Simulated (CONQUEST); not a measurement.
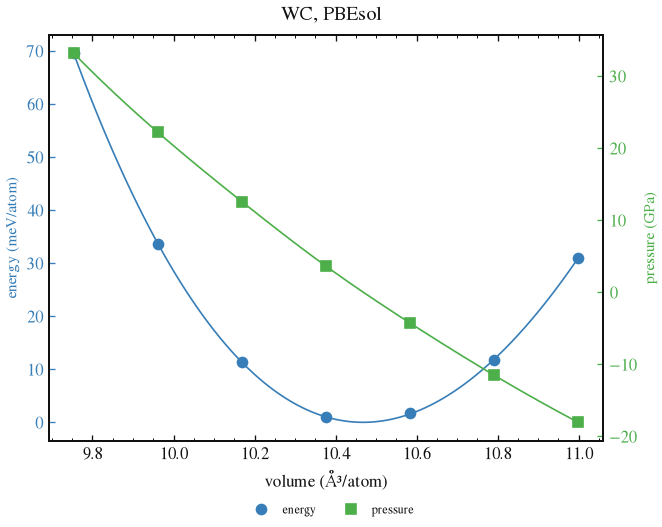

Energy and pressure against volume for WC, space group P-6m2 (No. 187).

A third-order Birch–Murnaghan fit gives V0 = 10.47 Å³/atom, B0 = 403 GPa and B′ = 4.4. The energy is 69.56 meV/atom at volume 9.75 Å³/atom and 31.03 meV/atom at 11.00 Å³/atom; the lowest computed point is at volume 10.38 Å³/atom (1.02 meV/atom), in a single well. The pressure falls from 33.16 GPa at volume 9.75 Å³/atom to −18.05 GPa at 11.00 Å³/atom, and changes sign near 10.47 Å³/atom.

Calculation (CONQUEST 1.3): DFT in numerical atomic orbitals with pseudopotentials, no spin polarisation; energies at scaled volumes of the given cell, shape and fractions fixed, counted from the fit's minimum, third-order Birch-Murnaghan fit. Level: PBEsol.

k mesh 9×9×5; occupations Fermi–Dirac; smearing width 0.05 eV; potentials PseudoDojo NC PBEsol; program settings basis DZP, grid points 32,32,48.

Cell as given: a = 2.837 Å, b = 2.906 Å, c = 5.034 Å, α = 90.00°, β = 90.00°, γ = 90.00°; 4 atoms.

Keep in mind: shape and atomic fractions are frozen while scaling, which makes layered, chain and framework solids too stiff.

Cost: the PBEsol equation of state behind this took 32 min on one thread of AMD EPYC 7R43 (Zen 3). The host was shared with other jobs.
